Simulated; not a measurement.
**Ru: 7 runs along one coordinate**

System: Ru (P6₃/mmc, 2 atoms in the cell).
Method: DFT PBE, scalar-relativistic, plane waves, PAW, PAW set soft_1, no spin polarisation.

The 7 runs differ only in the geometry, by an even scaling of the cell at fixed fractional positions. The structure derives from an entry of the Crystallography Open Database.

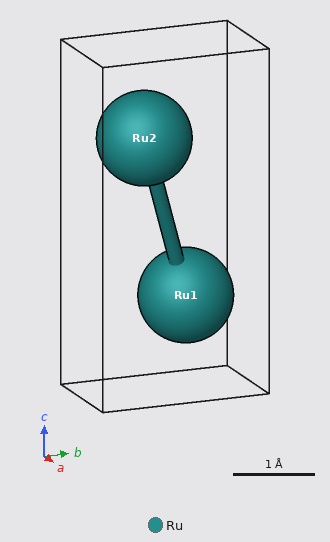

Figure 1. The structure of run 4 (ball-and-stick view of the cell of the calculation, seen slightly off an axis; atoms are numbered from 1 in the order of the input). An atom can appear more than once, as a periodic image.

## Input of run 4
```yaml
crystal:
  lattice:
    - [2.7197977386, 0.0, 0.0]
    - [-1.3598988693, 2.3554139348, 0.0]
    - [0.0, 0.0, 4.2966597852]
  atoms:
    - { symbol: Ru, position: [0.3333333333, 0.6666666667, 0.25] }
    - { symbol: Ru, position: [0.6666666667, 0.3333333333, 0.75] }
basis:
  ecutwfc: 420
kpoints:
  mp_grid: { grid: [21, 21, 12] }
hamiltonian:
  xc: pbe
  pseudopotentials: { kind: paw, paw: { folder: soft_1 } }
scf:
  occupations: { method: gaussian, width: 0.15 }
  lower_state_search: "off"
output:
  forces: true
  stress: true
  eigenvalues: true
```

Command:
```bash
dft run input.yaml --threads 2 --pin off --max-ram 4096MiB --backend cpu --events-out ev --progress --plain --runs-dir out
```

Lattice vectors (Å) and fractional positions of run 4:
```
   2.719798    0.000000    0.000000
  -1.359899    2.355414    0.000000
   0.000000    0.000000    4.296660
Ru  0.333333  0.666667  0.250000
Ru  0.666667  0.333333  0.750000
```

Run 6 differs from it as follows:
```diff
-    - [2.7197977386, 0.0, 0.0]
-    - [-1.3598988693, 2.3554139348, 0.0]
-    - [0.0, 0.0, 4.2966597852]
+    - [2.7904884801, 0.0, 0.0]
+    - [-1.39524424, 2.4166339127, 0.0]
+    - [0.0, 0.0, 4.4083350255]
```

## Results, with one run withheld

| run | volume per atom (Å³) | free energy per atom, from the lowest run given (meV) | pressure (GPa) |
| --- | --- | --- | --- |
| 1 | 12.111 | 249.03 | 54.53 |
| 2 | 12.662 | 101.72 | 32.01 |
| 3 | 13.212 | 23.60 | 14.20 |
| 4 | 13.763 | 0.00 | 0.08 |
| 5 | 14.313 | 19.63 | −11.07 |
| 6 | 14.864 | ? | ? |
| 7 | 15.414 | 153.86 | −26.72 |

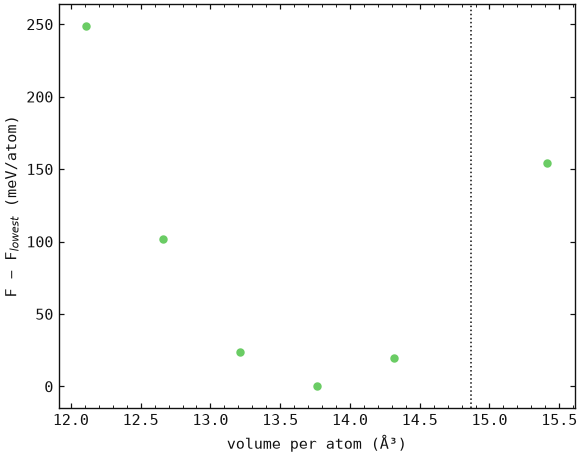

Figure 2. Free energy per atom of the runs given; the dotted line marks run 6.

Fit the runs given and predict run 6.

A cubic polynomial in V^(−2/3) (the Birch–Murnaghan form), fitted to the 6 runs given, misses them by at most 0.05 meV per atom. With x = V^(−2/3) − 0.17631 Å⁻², it reads F = 4.9666 + 4451.1 x + 1.011e+06 x² + 2.4527e+06 x³ (meV per atom). At run 6 it gives 73.30 meV per atom, and the run itself gives 73.42. The slope of the fit gives a pressure −dF/dV of −19.86 GPa there, and the run prints −19.86 GPa. The fit has its minimum at 13.767 Å³ per atom, where V d²F/dV² gives 312 GPa. Cell shape and fractional positions are held, so this is the stiffness under even scaling; the relaxed bulk modulus wasn't computed.

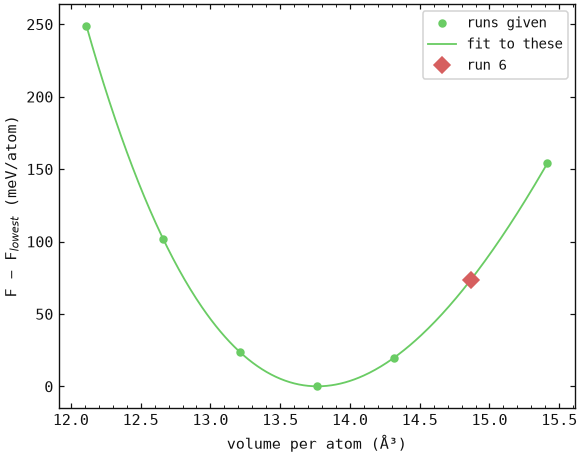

Figure 3. The fit and the withheld run.

## Output, shortened to warnings, some set-up lines, iterations and results (run 6)
```
Basis set: ecut = 420 eV, 591 PW (Γ), exchange–correlation on 40×40×60 points (8 copies of the dense FFT grid, shifted against one another)
Symmetry: 24 space group operations
k-points: 336 of 5292
Initial density: superposition of atomic densities (chi_scale 0.1, normalization cell)
[...]
SCF iter   1: F=—  HF=-11758.678319 eV  |F-HF|=—  |Δ(HF+E_count)|=         —  Δρ=1.20e-1  dr2=4.38e0  ethr=3.10e-3  ⟨swp⟩=4.9  Hψ=25805  notcnv=0
SCF iter   2: F=—  HF=-11757.699494 eV  |F-HF|=—  |Δ(HF+E_count)|=   9.79e-1  Δρ=6.48e-2  dr2=1.27e0  ethr=3.10e-3  ⟨swp⟩=2.4  Hψ=13926  notcnv=0  defer=44
SCF iter   3: F=—  HF=-11757.328291 eV  |F-HF|=—  |Δ(HF+E_count)|=   3.71e-1  Δρ=4.31e-3  dr2=2.67e-3  ethr=3.10e-3  ⟨swp⟩=2.0  Hψ=10630  notcnv=0  defer=44
SCF iter   4: F=—  HF=-11757.329228 eV  |F-HF|=—  |Δ(HF+E_count)|=   9.37e-4  Δρ=4.59e-4  dr2=1.63e-5  ethr=8.34e-6  ⟨swp⟩=2.7  Hψ=14835  notcnv=0  defer=33
SCF iter   5: F=—  HF=-11757.329217 eV  |F-HF|=—  |Δ(HF+E_count)|=   1.02e-5  Δρ=2.05e-4  dr2=8.93e-6  ethr=5.09e-8  ⟨swp⟩=2.0  Hψ=12150  notcnv=0  defer=33
SCF iter   6: F=—  HF=-11757.329215 eV  |F-HF|=—  |Δ(HF+E_count)|=   2.60e-6  Δρ=6.56e-5  dr2=9.90e-7  ethr=2.79e-8  ⟨swp⟩=2.7  Hψ=11758  notcnv=0  defer=33
SCF iter   7: F=-11757.329214 eV  HF=-11757.329214 eV  |F-HF|=1.13e-8  |Δ(HF+E_count)|=   3.44e-7  Δρ=8.27e-6  dr2=1.27e-8  ethr=3.13e-10  ⟨swp⟩=3.5  Hψ=28202  notcnv=0
SCF 1 converged in 7 iterations: F = -11757.329214 eV  dr2 = 1.27e-8
SCF converged after 7 iterations
Free energy (F): -11757.329214 eV
Harris-Foulkes:  -11757.329214 eV  (|F-HF|=1.13e-8)
Internal energy: -11757.306991 eV  (E = F + TS)
E sigma→0 (E₀):  -11757.318103 eV
Entropy (-TS):   -0.022224 eV (-11.112 meV/atom)
Fermi energy:    20.846411 eV
--- Per-component energies (eV) ---
  E_band       = -183.911128
  E_kinetic    = 913.382531
  E_local      = -2727.962901  (includes V_loc(G=0)·N_el)
  E_nonlocal   = 824.885554
  E_hartree    = 901.928172
  E_xc         = -337.583899
  E_vxc        = -426.682954  (∫ρ·V_xc dr)
  E_paw        = -7002.520588  (= ΣΔE_a)
  E_vpaw       = -571.384735  (= ΣTr[D̂ρ^β])
  E_aug_tail   = 0.001328  (compensation charges beyond the density's cutoff)
  E_ewald      = -4329.437187
  E_smearing   = -0.022224  (= −TS)
  E_closure    = 0.000000  (closes the sum)
  Σ components = -11757.329214   (vs F -11757.329214, Δ=0.00e0)
--- Forces (eV/Å), atoms counted from 1 ---
  atom   1  Ru     0.00000000    -0.00000000     0.00000000
  atom   2  Ru     0.00000000     0.00000000     0.00000000
  max |Σ_I F_I| component: 1.39e-17 eV/Å
--- Stress (GPa, compression-positive) ---
      -19.256896       0.000000       0.000000
        0.000000     -19.256896       0.000000
        0.000000       0.000000     -21.059472
  P = ⅓ Tr σ = -19.8578 GPa (-198.578 kbar)
```

Time and hardware: 7 timed runs behind this (PBE single point; inputs of 2 atoms) took 4.9 to 8 s of wall time each (median 6.2 s), on 2 threads of Intel Xeon Platinum 8259CL (Skylake/Cascade Lake). The hosts were shared, and the program was a development build.
